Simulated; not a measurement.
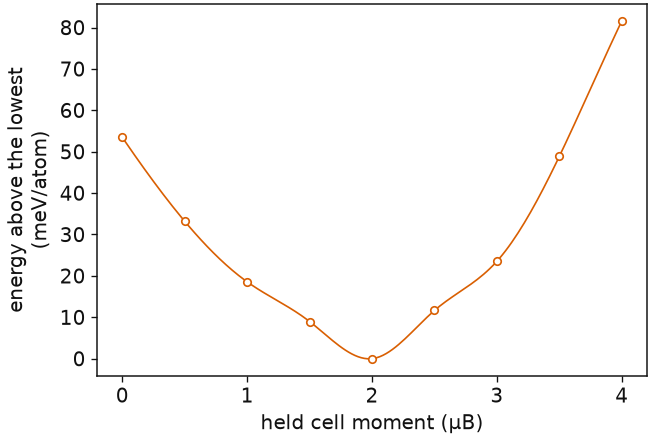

The plot gives the computed energy above the lowest against held cell moment for CrFeAs₄, space group P2/m (No. 10).

Structure:
```
CELL_PARAMETERS angstrom
5.44679 0.00000 0.00000
0.00000 2.91644 0.00000
-0.00572 0.00000 6.18074
ATOMIC_POSITIONS crystal
Cr 0.50000 0.50000 0.50000
Fe 0.00000 0.00000 0.00000
As 0.31640 0.50000 0.12850
As 0.68360 0.50000 0.87150
As 0.83242 0.00000 0.35619
As 0.16758 0.00000 0.64381
```

Calculation: fixed-spin-moment curve at fixed atoms: the total collinear moment of the cell is held, energies count from the lowest point of the curve, pressure is positive in compression; plane-wave DFT of a periodic cell. Level: PBEsol, collinear spin.

| setting | value |
| --- | --- |
| cell charge | 0 e |
| exact exchange fraction | 0 |
| potentials | PAW default |
| wave cutoff | 420 eV |
| k mesh | 8x12x6 |
| k shift | none |
| occupation rule | Gaussian |
| occupation width | 0.1 eV |

From this curve and the settings, what does the calculation give for the pressure and largest site moment at the same points?

The pressure goes from −8.670 GPa at held cell moment 0.0 μB to −1.950 GPa at 4.0 μB, not monotonically. The largest site moment rises from 0.000 μB at held cell moment 0.0 μB to 2.347 μB at 4.0 μB.

```tsv
held cell moment (μB)	pressure (GPa)	largest site moment (μB)
0.0	-8.670	0.000
0.5	-5.546	1.577
1.0	-5.414	1.836
1.5	-6.025	1.894
2.0	-6.519	1.905
2.5	-5.990	1.914
3.0	-4.990	1.929
3.5	-3.580	2.061
4.0	-1.950	2.347
```

Limits of the calculation: one run started without moments.

Run times: 9 timed runs behind this (PBEsol single point; inputs of 6 atoms) needed 60 s to 6.4 min of wall time each (median 99 s), on one thread of Intel Xeon Platinum 8581C (Emerald Rapids). Launch command: `dft run input.yaml --threads 1 --pin off --max-ram 2560MiB --backend cpu --events-out ev --progress --plain --runs-dir out`. The hosts were shared, so the times are rough. The program was a development build.
